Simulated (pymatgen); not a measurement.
# InMo₃Se₃: X-ray powder diffraction

InMo₃Se₃ is hexagonal, space group P6₃/m (No. 176). What is shown is a simulation from the crystal structure: X-rays of 0.6123 Å, from 2° to 20°, kinematic theory, the atoms at rest. Lines under 1 % of the strongest are left out.

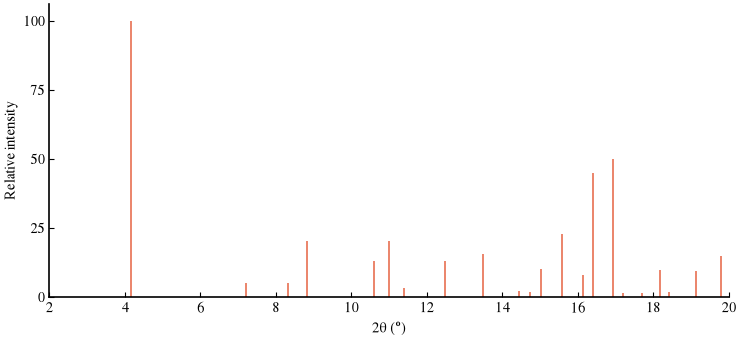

**Which spacing of lattice planes gives the strongest line?** d = λ / (2 sin θ) = 0.6123 / (2 × sin 2.080°) = 8.435 Å; the planes are (100).

**Where would the line at 16.41° stand with Co Kα radiation (1.79026 Å)?** The spacing stays at 2.145 Å, so sin θ = 1.79026 / (2 × 2.145) = 0.4173 and 2θ = 49.3°.

**(100) stands at 4.16° and (002) at 15.59°. What are a and c of this hexagonal cell?** (100) gives a = d√(4(h² + hk + k²)/3) = 8.444 × 1.155 = 9.75 Å; (002) gives c = 2d = 2 × 2.258 = 4.52 Å.

The run (pymatgen, X-ray powder pattern, InMo3Se3) took 1.4 s on 1 thread of Arm Neoverse V1, shared host.
